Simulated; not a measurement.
# Structure of In₂FeS₄

Indite (In₂FeS₄), cubic, space group Fd3̄m (No. 227), a = 10.503 Å. Cell and atoms were relaxed with PBEsol.

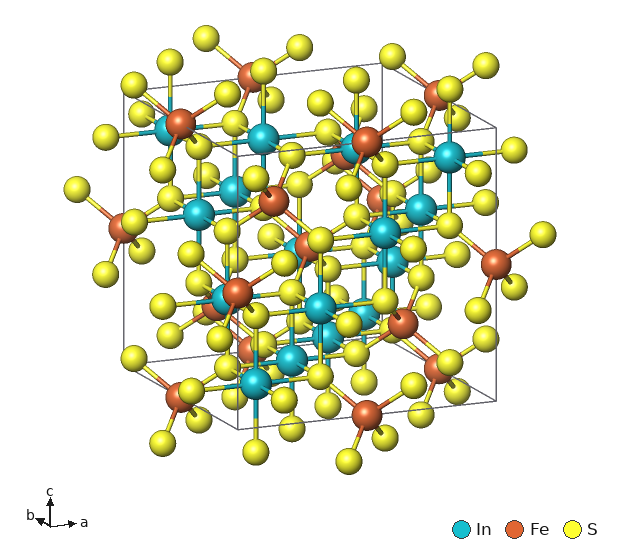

The frame is the conventional cell. Atoms beyond the cell are drawn where they complete the neighbours of those inside.

**By how many S atoms is In surrounded, and in which shape?** Six S, at the corners of a regular octahedron, 2.62 Å away.

**By how many S atoms is Fe surrounded, and in which shape?** Four S, at the corners of a regular tetrahedron, 2.28 Å away.

**And seen from S: to which atoms is it bound?** To one Fe and three In.

Cost of the run (cell relaxation, PBEsol, spin-polarised, In2FeS4, 14 atoms, k-mesh 6×6×6, cutoff 1224.5 eV): 12 min of wall time on 8 threads of Arm Neoverse N1, shared host.
